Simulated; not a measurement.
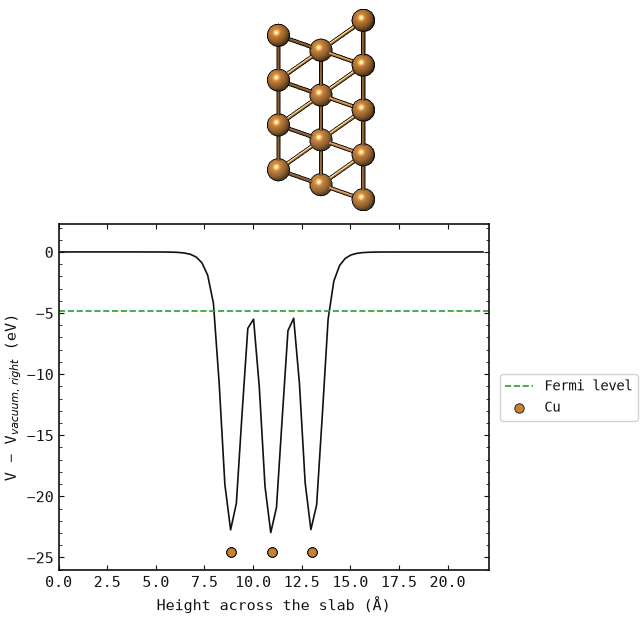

Plane-averaged electrostatic potential energy of an electron across the slab; circles at the bottom mark the heights of the atoms. The structure is drawn too.

The material is a (111) slab cut from Cu (Fm-3m), 12 atoms in the cell, the slab at its places in the relaxed adsorbed structure.

Computed with an electronic-structure code: DFT PBE+D3(BJ), scalar-relativistic, plane waves, PAW, no spin polarisation, 4×4×1 k mesh, Gaussian smearing of 0.1 eV.

What is the work function?

Answer. The work function is 4.86 eV on the top face and 4.87 eV on the bottom face. The two vacuum levels nearly agree, so the slab has next to no dipole along its normal.

How thick are slab and vacuum?

Answer. The outermost atoms are 4.1 Å apart, which leaves 18.0 Å of vacuum in a cell 22.1 Å high.

The PBE+D3(BJ) single point behind this (12 atoms in its input) took 17 s of wall time on 4 threads of Intel Xeon Platinum 8259CL (Skylake/Cascade Lake), with a peak memory of 1.6 GiB. The host was shared, and the program was a development build.
